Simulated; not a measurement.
**Single-point calculation of CH9NOSi**

The run: single-point calculation of CH9NOSi. Method and program: RKS PBE0-D4/def2-TZVPP.

The geometry is the product side of a reaction. The reaction was set up to form Si1–O7 and C2–H6 and to break Si1–C2 and H6–O7 (atoms counted from 1 in the order of the input); sticks are drawn by distance alone. The geometry comes from this level: PBE0-D4/def2-TZVP.

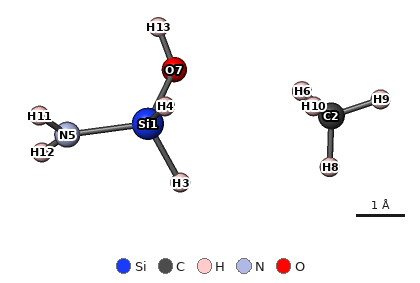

Figure 1. The structure (ball-and-stick view, seen at a tilt; atoms are numbered from 1 in the order of the input). Bond lengths as drawn: C–H 1.09 Å, H–N 1.00 to 1.01 Å, H–O 0.96 Å, H–Si 1.48 to 1.49 Å, N–Si 1.71 Å and O–Si 1.65 Å.

## Input file
```yaml
crystal:
  periodic: [false, false, false]
  atoms:
    - {symbol: Si, position_ang: [0.072426, 1.158052, -0.013343]}
    - {symbol: C, position_ang: [-0.404157, -2.649268, 0.464030]}
    - {symbol: H, position_ang: [-1.262022, 0.802072, 0.515930]}
    - {symbol: H, position_ang: [1.182668, 0.609991, 0.809947]}
    - {symbol: N, position_ang: [0.301459, 2.847232, 0.025313]}
    - {symbol: H, position_ang: [-0.382345, -2.096173, -0.474532]}
    - {symbol: O, position_ang: [0.059104, 0.464476, -1.511226]}
    - {symbol: H, position_ang: [-1.290238, -2.364272, 1.031050]}
    - {symbol: H, position_ang: [-0.432530, -3.719709, 0.260695]}
    - {symbol: H, position_ang: [0.487684, -2.414556, 1.045300]}
    - {symbol: H, position_ang: [1.188233, 3.265908, 0.243763]}
    - {symbol: H, position_ang: [-0.359013, 3.510531, -0.341807]}
    - {symbol: H, position_ang: [0.838731, 0.585817, -2.055120]}
basis:
  gaussian: {orbitals: def2-TZVPP}
hamiltonian: {xc: pbe0, dispersion: d4}
output: {orbitals: {seedname: orbitals}}
```

Run as:
```bash
dft run in.yaml --threads 4 --pin off --events-out ev --progress --plain --max-ram 9574MiB
```

## The program's output
```
Functional definition: PBE0
  name "PBE0"
  cite "Adamo & Barone, J. Chem. Phys. 110, 6158 (1999) doi:10.1063/1.478522"
  cite "Perdew, Burke & Ernzerhof, Phys. Rev. Lett. 77, 3865 (1996) doi:10.1103/PhysRevLett.77.3865"
  parent pbe
  parameter a = 0.25
  parameter kappa = 0.804
  parameter beta = 0.06672455060314922
  exchange = (1 - a)*pbe_x(kappa = kappa, mu = beta*pi^2/3) + a*exact_x
  correlation = pbe_c(beta = beta)
1308 factors; their error is unknown
mean field evaluation 1: about -12580.5758 eV, gradient 8.6e1 eV
mean field evaluation 2: about -12568.5332 eV, gradient 1.1e2 eV
mean field evaluation 4: about -12594.1256 eV, gradient 5.1e0 eV
mean field evaluation 8: about -12594.2006 eV, gradient 3.6e-1 eV
mean field -12594.20073354 eV, -462.8283403016 hartree, gradient 6.2e-5 eV, S^2 0.000000; 0 other end points of the search recorded, 0 dependent functions left out
reference -12594.20076915 eV, -462.8283416104 hartree; 22, 22 occupied and 239, 239 virtual orbitals, 1308 factors
Total energy: -12594.35440617 eV, -462.8339876667 hartree
```

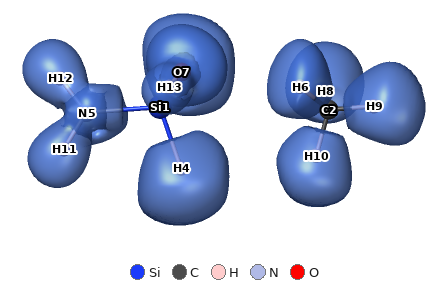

Figure 2. Isosurface of the ELF at 0.75 (blue), seen from the side. Only the valence region is drawn (cores and ρ < 0.01 e/Å³ removed).

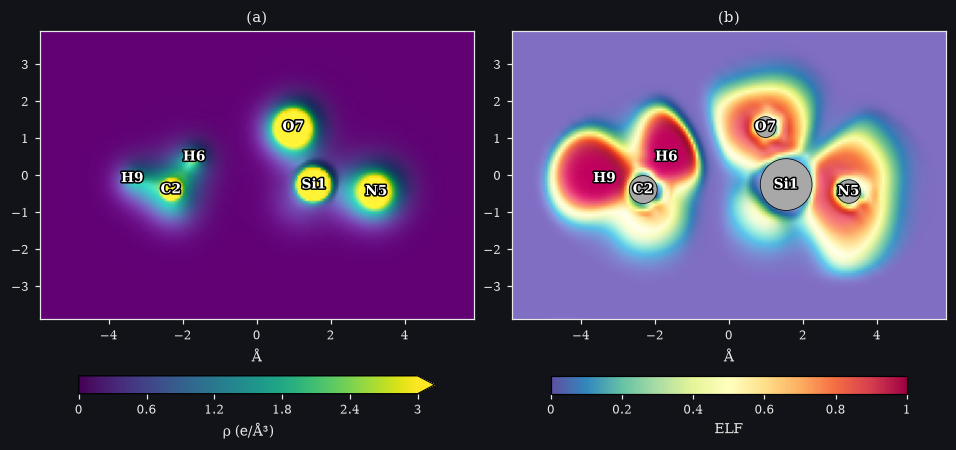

Figure 3. (a) electron density; (b) ELF on the plane of atoms N5, Si1 and O7. Grey discs, where drawn, cover atomic cores. C–H (1.09 Å): ρ at the midpoint is about 2 e/Å³; the ELF climbs to about 1 towards the hydrogen, as it does in any bond to H; a covalent bond by its length.

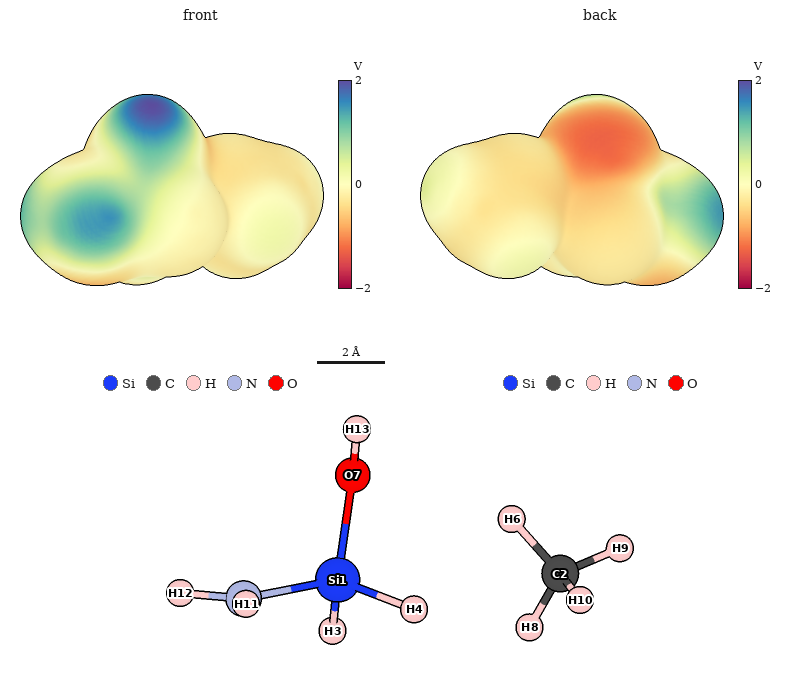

Figure 4. The molecular electrostatic potential painted on the density surface at 0.001 e/bohr³, seen at a tilt and from behind; red is negative and blue positive. The bare structure is drawn below in the same view. A positive charge is drawn to the negative regions and a negative charge to the positive ones.

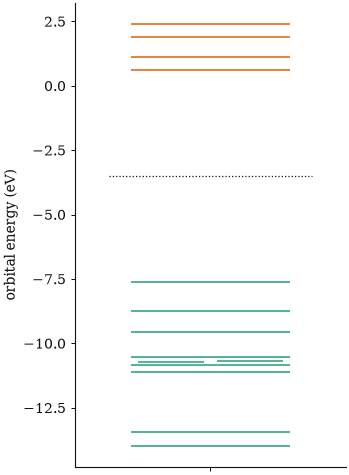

Figure 5. Orbital energies near the frontier; the dotted line parts filled from empty levels, and levels within 0.02 eV of each other stand side by side. Highest filled −7.64 eV, lowest empty 0.62 eV, 8.26 eV apart.

## Summary

- outcome: converged
- total energy: −12594.3544 eV
- mean-field energy: −12594.2008 eV
- dispersion energy: −0.1536 eV
- SCF solution under orbital rotations: stable
- HOMO: −7.64 eV
- LUMO: 0.62 eV
- hardware: 4 threads of Arm Neoverse V1, 23 GiB of memory available, shared host
- wall time: 2.3 s (CPU time 8.4 s)
- peak memory: 0.55 GiB
